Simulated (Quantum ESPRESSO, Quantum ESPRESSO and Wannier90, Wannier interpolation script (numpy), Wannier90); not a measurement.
**FeCo: cost and accuracy of the Hall conductivities**

Cheaper and tighter settings are run for FeCo. Which results move, and what do they cost?

Program: Quantum ESPRESSO and Wannier90. Level of theory: PBE, plane waves, spinors with spin–orbit coupling; Wannier interpolation. Results are calculated unless marked as measured.

## (1) The structure

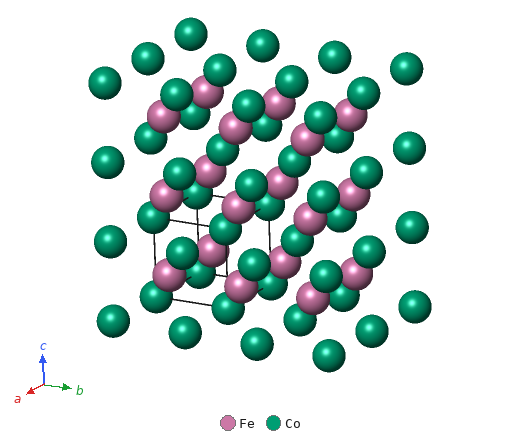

The starting structure, seen slightly off an axis (iron pink, cobalt teal). 2×3×3 cells are drawn. Some periodic images of atoms are drawn too.

The cell is taken from the Crystallography Open Database. 

## (2) SCF on spinors, Quantum ESPRESSO

Anomalous and spin Hall currents need spin–orbit coupling here, so the states are spinors from the start. The run fixes the density and the energy scale for the windows of the Wannier step. With the coupling on, the direction of the moments lowers the symmetry and decides which components may be finite.

Starting order: parallel moments, majority spin along (0.00, 0.00, 1.00).

Contents of scf.in:

```
&control
  calculation = 'scf', prefix = 'w', outdir = './tmp', pseudo_dir = './pseudo'
/
&system
  ibrav = 0, nat = 2, ntyp = 2
  ecutwfc = 72
  occupations = 'smearing', smearing = 'fd', degauss = 0.003675
  nbnd = 55
  noncolin = .true., lspinorb = .true.
  starting_magnetization(1) = 0.262, angle1(1) = 0.0000, angle2(1) = 0.0000
  starting_magnetization(2) = 0.176, angle1(2) = 0.0000, angle2(2) = 0.0000
/
&electrons
  conv_thr = 1e-09, mixing_beta = 0.4, mixing_mode = 'plain', electron_maxstep = 100
/
CELL_PARAMETERS angstrom
 2.85700000 0.00000000 0.00000000
 0.00000000 2.85700000 0.00000000
 0.00000000 0.00000000 2.85700000
ATOMIC_SPECIES
 Fe 1.0 Fe.upf
 Co 1.0 Co.upf
ATOMIC_POSITIONS crystal
 Fe 0.50000000 0.50000000 0.50000000
 Co 0.00000000 0.00000000 0.00000000
K_POINTS automatic
 6 6 6 0 0 0
```

On the command line:

```sh
> OMP_NUM_THREADS=1 mpirun -n 4 pw.x -nk 4 -in scf.in > scf.out
```

What it wrote:

```text
[excerpt: banner, timings and solver notes left out]
Program PWSCF v.7.5 starts
     bravais-lattice index     =            0
     lattice parameter (alat)  =       5.3989  a.u.
     unit-cell volume          =     157.3719 (a.u.)^3
     number of atoms/cell      =            2
     number of atomic types    =            2
     number of electrons       =        33.00
     number of Kohn-Sham states=           55
[...]
Called by *egterg:
     Called by h_psi:
                                        0.00s GPU  (     429 calls)
     General routines
     Parallel routines
=------------------------------------------------------------------------------=
   JOB DONE.
=------------------------------------------------------------------------------=
=------------------------------------------------------------------------------=
   JOB DONE.
=------------------------------------------------------------------------------=
[key lines of the parts left out:]
total magnetization       =    -0.00     0.00     4.78 Bohr mag/cell
!    total energy              =    -556.65403073 Ry
the Fermi energy is    18.2482 ev
convergence has been achieved in  12 iterations
```

It took 36 s on 4 MPI ranks of Arm Neoverse V1, shared host; 2.4 min of CPU time.

This step gave:

```
Fermi energy           : 18.25 eV
magnetization          : 0, 0, 4.78 μB
absolute magnetization : 5.02 μB
```

The run ends ferromagnetic, in the typed pattern.

## (3) Non-self-consistent run

This interface needs every point of a uniform mesh, without symmetry, and many empty states for the outer window.

Contents of nscf.in:

```
&control
  calculation = 'nscf', prefix = 'w', outdir = './tmp', pseudo_dir = './pseudo', verbosity = 'low'
/
&system
  ibrav = 0, nat = 2, ntyp = 2
  ecutwfc = 72
  occupations = 'smearing', smearing = 'fd', degauss = 0.003675
  nbnd = 90
  noncolin = .true., lspinorb = .true.
  starting_magnetization(1) = 0.262, angle1(1) = 0.0000, angle2(1) = 0.0000
  starting_magnetization(2) = 0.176, angle1(2) = 0.0000, angle2(2) = 0.0000
  nosym = .true., noinv = .true.
/
&electrons
  conv_thr = 1e-09, mixing_beta = 0.4, mixing_mode = 'plain', electron_maxstep = 100, diago_full_acc = .true.
/
CELL_PARAMETERS angstrom
 2.85700000 0.00000000 0.00000000
 0.00000000 2.85700000 0.00000000
 0.00000000 0.00000000 2.85700000
ATOMIC_SPECIES
 Fe 1.0 Fe.upf
 Co 1.0 Co.upf
ATOMIC_POSITIONS crystal
 Fe 0.50000000 0.50000000 0.50000000
 Co 0.00000000 0.00000000 0.00000000
K_POINTS crystal
64
 0.0000000000 0.0000000000 0.0000000000 0.01562500
 0.0000000000 0.0000000000 0.2500000000 0.01562500
 0.0000000000 0.0000000000 0.5000000000 0.01562500
 ... (the rest of the uniform mesh)
```

On the command line:

```sh
> OMP_NUM_THREADS=1 mpirun -n 4 pw.x -nk 4 -in nscf.in > nscf.out
```

What it wrote:

```text
[excerpt: banner, timings and solver notes left out]
[banner, memory and clock lines left out]
     bravais-lattice index     =            0
     lattice parameter (alat)  =       5.3989  a.u.
     unit-cell volume          =     157.3719 (a.u.)^3
     number of atoms/cell      =            2
     number of atomic types    =            2
     number of electrons       =        33.00
     number of Kohn-Sham states=           90
     kinetic-energy cutoff     =      72.0000  Ry
     charge density cutoff     =     288.0000  Ry
[...]
45.4941  45.6843  48.3085  49.1278  49.9289  49.9554  50.3142  50.3413
    51.7428  51.8451  52.3837  52.4813  55.0194  55.4182  58.5168  58.9323
    59.4362  59.4616  59.9069  59.9321  65.0077  65.0204  65.5789  65.5948
    69.1493  69.4377  69.5094  69.9308  70.0324  70.0962  70.4825  70.4919
    71.1687  71.1757
     the Fermi energy is    18.1326 ev
     (compare with:    18.2482 eV, computed in scf)
     XML data file, pseudopotentials, collected wavefunctions
                                        0.00s GPU  (     518 calls)
                                        0.00s GPU  (     518 calls)
```

It took 61 s on 4 MPI ranks.

## (4) Overlaps, projections and spin matrices

Overlaps between neighbouring points give spreads and the position operator; the spin matrices serve the spin current.

Contents of pw2wan.in:

```
&inputpp
  outdir = './tmp', prefix = 'w', seedname = 'w'
  write_mmn = .true., write_amn = .true., write_spn = .true., spn_formatted = .true.
/
```

On the command line:

```sh
> OMP_NUM_THREADS=1 mpirun -n 4 pw2wannier90.x -in pw2wan.in > pw2wannier90.out
```

What it wrote:

```text
[excerpt: banner, timings and solver notes left out]
[banner, memory and clock lines left out]
     Reading nscf_save data
     ./tmp/w.save/
     IMPORTANT: XC functional enforced from input :
     Exchange-correlation= PBE
                           (   1   4   3   4   0   0   0)
     Any further DFT definition will be discarded
     Please, verify this is what you really want
     Reading collected, re-writing distributed wavefunctions
      Spin CASE ( non-collinear )
  Wannier mode is: standalone
  -----------------
  *** Reading nnkp
  -----------------
[...]
0.500000    0.500000    0.500000  1  1  1    1.000000
[... cut ...]
  *** Compute  A projections
  Number of local k points =       64
  AMN calculated
  ---------------
  *** Compute  M
  ---------------
  Number of local k points =       64
  MMN calculated
  ------------------
  *** Compute  Spin
  ------------------
  Number of local k points =       64
  SPIN calculated
  *** Orbital terms are not computed
  *** SHC terms are not computed
  ----------------
  *** Write bands
  ----------------
  *** Plot info is not printed
  *** Parity info is not printed
  ------------
  *** Stop pp
  ------------
     Internal routines:
     Internal routines:
```

The job ended after 18 s (4 MPI ranks; 70 s of CPU time).

## (5) Wannier90

Wannier90 first disentangles the subspace, then fixes the gauge.

Contents of w.win:

```
num_wann = 36
num_bands = 74
exclude_bands = 1-16
dis_win_max = 66.05
dis_froz_max = 20.25
dis_num_iter = 200
dis_conv_tol = 1e-7
dis_mix_ratio = 0.8
num_iter = 200
conv_tol = 1e-6
conv_window = 4
num_print_cycles = 50
guiding_centres = true
spinors = true
spn_formatted = true
write_u_matrices = true
begin projections
f=0.500000,0.500000,0.500000:s;p;d
f=0.000000,0.000000,0.000000:s;p;d
end projections
begin unit_cell_cart
ang
 2.85700000 0.00000000 0.00000000
 0.00000000 2.85700000 0.00000000
 0.00000000 0.00000000 2.85700000
end unit_cell_cart
begin atoms_frac
Fe 0.50000000 0.50000000 0.50000000
Co 0.00000000 0.00000000 0.00000000
end atoms_frac
mp_grid = 4 4 4
begin kpoints
 0.0000000000 0.0000000000 0.0000000000
 0.0000000000 0.0000000000 0.2500000000
 0.0000000000 0.0000000000 0.5000000000
 ... (the rest of the uniform mesh)
end kpoints
```

On the command line:

```sh
> OMP_NUM_THREADS=1 mpirun -n 4 wannier90.x w > wannier90.out
```

What it wrote:

```text
[excerpt: banners, tables of k-points and intermediate centres left out]
                                    SYSTEM
                                    ------
                              Lattice Vectors (Ang)
                    a_1     2.857000   0.000000   0.000000
                    a_2     0.000000   2.857000   0.000000
                    a_3     0.000000   0.000000   2.857000
                   Unit Cell Volume:      23.32012  (Ang^3)
                        Reciprocal-Space Vectors (Ang^-1)
                    b_1     2.199225   0.000000   0.000000
[...]
 All done: wannier90 exiting
```

Numbers from this step:

- gauge-invariant spread: 19.60 Å²
- diagonal spread: 0.001162 Å²
- off-diagonal spread: 4.694 Å²
- total spread: 24.29 Å²

Interpolated by postw90 (geninterp) along a path through the zone, the model misses the run's bands near the Fermi energy by 11 meV r.m.s. (99 meV at most).

## (6) Interpolation on dense meshes

Now the model is summed over the zone. Several meshes show the convergence; the finer ones use the symmetry of the state to skip equivalent points.

A script takes Wannier90's subspace and gauge as they are, with no iterations of its own, and reads the exact spin matrices. Pairs of states closer than 0.02 eV are damped in the spin and orbital sums (the key broadening serves the optics alone). Meshes are rounded to multiples of the Wannier mesh, and the results are averaged over the point group, which imposes its zeros and equalities. The key l_leaves_out drops the listed p shells from the orbital operator. Vectors are given as (σ_yz, σ_zx, σ_xy). The axis is that of the majority spin, which the programs print as a positive magnetization (up less down electrons); the magnetic moment of electrons points against their spin, so papers that count along it give the other sign.

Contents of berry.in:

```
seed = w
model = wannier90
reduce_mesh = true
fermi_energy = 18.24819
temperature = 100
threads = 4
electrons = 17
moments = 0.000 0.000 2.974  -0.000 0.000 1.895
meshes = 28 28 28  60 60 60  88 88 88
outer_window = 9.08 66.05
frozen_window = 9.08 20.25
l_leaves_out = 2 5  # p shells of the metals
broadening = 0.05
plane = -0.5 -0.5 -0.0  1 0 0  0 1 0
plane_points = 61
node_window = 0.2
node_mesh = 14
```

On the command line:

```sh
> python berry.py berry.in
```

What it wrote:

```text
Wannier interpolation of Berry-phase quantities

 bands 74, functions 36, k-points 64 (4 4 4), neighbours 6
 states in the outer window: 61 to 73; frozen: 20 to 24
 subspace: Omega_I = 19.5993 A^2 [...]; least singular value of the projections 2.53e-01; [...]; share on the trial orbitals 0.9817
 total spread 24.2943 A^2
   n      centre (A)                     spread (A^2)
   1    1.4269    2.0196    1.4297     0.7885
   2    1.4304    2.0580    1.4277     0.8096
   3    1.4295    0.8375    1.4269     0.7886
   4    1.4291    1.4292    2.0580     0.8091
   5    2.0195    1.4296    1.4291     0.7885
   6    1.4271    0.7991    1.4292     0.8090
[...]
sums are averaged over 16 operations of the point group (8 with time reversal)
 Fermi level of the model for 17 electrons at 100 K: 18.3914 eV (+143 meV from the typed one)
 model ready after 9 s

 anomalous Hall conductivity at the Fermi level (S/cm)
   mesh            T = 0: yz          zx          xy    |  T: yz          zx          xy       seconds   points summed
   28   28   28          0.0         0.0      -165.2  |         0.0         0.0      -196.8      16.0     21952
   60   60   60          0.0         0.0       -32.6  |         0.0         0.0       -52.3      13.4     18432
   88   88   88          0.0         0.0      -190.6  |         0.0         0.0      -144.7      43.3     59904
 mesh 28 28 28: spin Hall z:xy x:yz y:zx     -52.6     423.0     792.0; orbital    1661.5    1637.5    1614.9; Nernst   0.000   0.000   0.582
 mesh 60 60 60: spin Hall z:xy x:yz y:zx     -68.8     515.0     635.4; orbital    1690.2    1654.1    1592.1; Nernst   0.000   0.000   0.628
 mesh 88 88 88: spin Hall z:xy x:yz y:zx     -50.7     605.7     709.0; orbital    1684.2    1644.5    1599.1; Nernst   0.000   0.000   0.200
 largest part removed by the averaging on the shifted mesh 28 28 28 (noise of model and mesh): ahc 5, shc 44, ohc 44

 at the Fermi level, T = 100 K: states below 16.999, density of states 1.222 /eV a cell
 anomalous Nernst conductivity yz zx xy (A/(m K)):     0.000     0.000     0.200
 plasma energies xx yy zz (eV):    6.633    6.633    6.537
 spin moment of the model (muB):    0.000    0.000    4.647
 orbital moment about the atoms (muB):   0.0000   0.0000   0.1474
 spin Hall conductivity ((hbar/e) S/cm); rows current, columns field
   x         0.0        0.0        0.0
             0.0        0.0      605.7
             0.0     -709.0        0.0
   y         0.0        0.0     -605.7
             0.0        0.0        0.0
           709.0        0.0        0.0
   z         0.0      -50.7        0.0
            50.7        0.0        0.0
             0.0        0.0        0.0
 orbital (atom-centred) Hall conductivity ((hbar/e) S/cm); rows current, columns field
   x         0.0        0.0        0.0
             0.0        0.0     1644.5
             0.0    -1599.1        0.0
   y         0.0        0.0    -1644.5
             0.0        0.0        0.0
          1599.1        0.0        0.0
   z         0.0     1684.2        0.0
         -1684.2        0.0        0.0
             0.0        0.0        0.0
[...]
curvature map on 61 x 61 points: largest |Omega| x y z (A^2)        3.1        3.1       11.2

 touching points of neighbouring bands within 0.2 eV: 9 found (6 s; the search isn't exhaustive)
    k (fractional)              lower band  E-EF (eV)  Chern number
   0.3552  -0.0215   0.0002       19       0.076 line or unresolved
   0.0121   0.3786  -0.0003       19      -0.015 line or unresolved
  -0.3487   0.0288   0.0001       19       0.101 line or unresolved
   0.4393   0.1039   0.0000       19      -0.088 line or unresolved
   0.1018   0.4392   0.0000       19      -0.093 line or unresolved
   0.0003  -0.0005   0.4396       20      -0.166 line or unresolved
   0.4384  -0.0782   0.0000       19      -0.132 line or unresolved
  -0.0520   0.4377   0.0000       19      -0.165 line or unresolved
  -0.0170   0.3649  -0.0002       19       0.038 line or unresolved

 done after 93 s
```

It took 94 s on 4 threads; peak memory 0.35 GiB; 5.5 min of CPU time.

Counting electrons on the dense mesh moves the Fermi energy by +143 meV from the typed one; the mesh and smearing of the self-consistent run and the miss of the model all enter. All sums of the script use the moved value.

The model follows the run's bands within 1.5 eV of the Fermi energy to 11 meV r.m.s. and 99 meV at worst, inside the 50 and 400 meV that were set as limits.

On the meshes from coarse to fine the Hall conductivity along the spin axis at 100 K reads -197, -52 and -145 S/cm. The last step changes it by about 64 %, so the sum is not converged.

On the meshes from coarse to fine the spin Hall component z:xy at 100 K reads -53, -69 and -51 (hbar/e) S/cm. The last step changes it by about 36 %, so the sum is not converged.

T = 100 K, mesh [88, 88, 88]. The anomalous Hall conductivity, xy by shift of the Fermi energy, zero at the neutral filling:

| shift of the Fermi energy (eV) | anomalous Hall conductivity, xy (S/cm) |
| --- | --- |
| -1.4 | -15.3 |
| -1.2 | -535 |
| -1.0 | -194 |
| -0.8 | -89.2 |
| -0.6 | -86.5 |
| -0.4 | -47 |
| -0.2 | -157 |
| 0.0 | -145 |
| 0.2 | 106 |
| 0.4 | -435 |
| 0.6 | -506 |
| 0.8 | 482 |
| 1.0 | 946 |
| 1.2 | 125 |
| 1.4 | 92.4 |

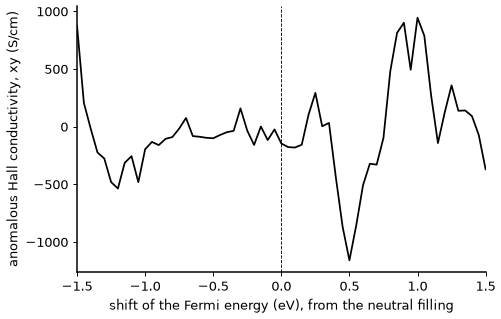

Anomalous Hall conductivity, xy against shift of the Fermi energy.

T = 100 K, mesh [88, 88, 88]. Spin Hall conductivity, z:xy against shift of the Fermi energy, zero at the neutral filling:

| shift of the Fermi energy (eV) | spin Hall conductivity, z:xy ((hbar/e) S/cm) |
| --- | --- |
| -1.4 | 217 |
| -1.2 | 116 |
| -1.0 | 134 |
| -0.8 | 5.3 |
| -0.6 | 8.90 |
| -0.4 | 18.1 |
| -0.2 | -57.8 |
| 0.0 | -50.7 |
| 0.2 | 161 |
| 0.4 | -46.4 |
| 0.6 | 86.4 |
| 0.8 | 317 |
| 1.0 | 333 |
| 1.2 | 62.0 |
| 1.4 | 169 |

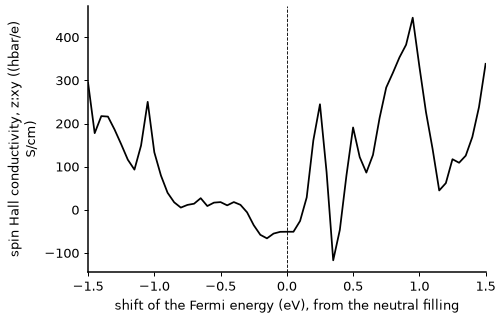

Spin Hall conductivity, z:xy, plotted against shift of the Fermi energy.

## (7) The state with spin–orbit coupling, Quantum ESPRESSO

The chain is run anew with the cutoff, the self-consistent mesh, the Wannier mesh and the top of the frozen window raised together, so their effects aren't told apart.

Starting order: parallel moments, majority spin along (0.00, 0.00, 1.00).

Changes to scf.in since step 2:

```diff
@@ -5,3 +5,3 @@
   ibrav = 0, nat = 2, ntyp = 2
-  ecutwfc = 72
+  ecutwfc = 82
   occupations = 'smearing', smearing = 'fd', degauss = 0.003675
@@ -26,2 +26,2 @@
 K_POINTS automatic
- 6 6 6 0 0 0
+ 7 7 7 0 0 0
```

On the command line:

```sh
> OMP_NUM_THREADS=1 mpirun -n 4 pw.x -nk 4 -in scf.in > scf.out
```

What it wrote:

```text
[excerpt: banner, timings and solver notes left out]
[banner, memory and clock lines left out]
     bravais-lattice index     =            0
     lattice parameter (alat)  =       5.3989  a.u.
     unit-cell volume          =     157.3719 (a.u.)^3
     number of atoms/cell      =            2
     number of atomic types    =            2
     number of electrons       =        33.00
[...]
xc contribution           =     -91.64714357 Ry
     ewald contribution        =    -367.21606944 Ry
     total magnetization       =    -0.00     0.00     4.55 Bohr mag/cell
     absolute magnetization    =     4.89 Bohr mag/cell
     convergence has been achieved in  12 iterations
     XML data file, charge density, pseudopotentials, collected wavefunctions
                                        0.00s GPU  (     424 calls)
                                        0.00s GPU  (     424 calls)
[key lines of the parts left out:]
!    total energy              =    -556.69030473 Ry
the Fermi energy is    18.4146 ev
```

Wall time 34 s (4 MPI ranks); 2.2 min of CPU time.

Numbers from this step:

| Item | Value |
| --- | --- |
| Fermi energy | 18.41 eV |
| magnetization | 0, 0, 4.55 μB |
| absolute magnetization | 4.89 μB |

The run ends ferromagnetic, in the typed pattern.

Against the run before, the free energy moves by -247 meV an atom.

## (8) Wannier90

Wannier90 is run for this member, with up to 200 localisation steps.

Changes to w.win since step 5:

```diff
@@ -3,4 +3,4 @@
 exclude_bands = 1-16
-dis_win_max = 66.05
-dis_froz_max = 20.25
+dis_win_max = 68.38
+dis_froz_max = 21.41
 dis_num_iter = 200
@@ -30,7 +30,7 @@
 end atoms_frac
-mp_grid = 4 4 4
+mp_grid = 5 5 5
 begin kpoints
  0.0000000000 0.0000000000 0.0000000000
- 0.0000000000 0.0000000000 0.2500000000
- 0.0000000000 0.0000000000 0.5000000000
+ 0.0000000000 0.0000000000 0.2000000000
+ 0.0000000000 0.0000000000 0.4000000000
  ... (the rest of the uniform mesh)
```

On the command line:

```sh
> OMP_NUM_THREADS=1 mpirun -n 4 wannier90.x w > wannier90.out
```

What it wrote:

```text
[excerpt: banners, tables of k-points and intermediate centres left out]
                                    SYSTEM
                                    ------
                              Lattice Vectors (Ang)
                    a_1     2.857000   0.000000   0.000000
                    a_2     0.000000   2.857000   0.000000
                    a_3     0.000000   0.000000   2.857000
                   Unit Cell Volume:      23.32012  (Ang^3)
                        Reciprocal-Space Vectors (Ang^-1)
                    b_1     2.199225   0.000000   0.000000
[...]
 All done: wannier90 exiting
```

This step gave:

* gauge-invariant spread: 19.67 Å²
* diagonal spread: 0.003321 Å²
* off-diagonal spread: 4.646 Å²
* total spread: 24.32 Å²

[end of part 1 of 2]

[Logs and program files are shortened in this print: banners, set-up blocks, solver, clock and traceback lines can be left out without a mark of their own.]

[Logs are printed without paths, hosts, clocks, repeated set-up lines and the standing remarks that a program may print on its own settings, such as how far it seeks lower states.]

[Hosts, paths, dates, database ids (printed as entryN), source tags and the programs' standing remarks are cut or masked in the printed files.]

[Where a cell is said to come from a database of computed structures, the database is the Materials Project.]

[Lattice constants of own cells that a recipe calls measured were typed without a cited source.]
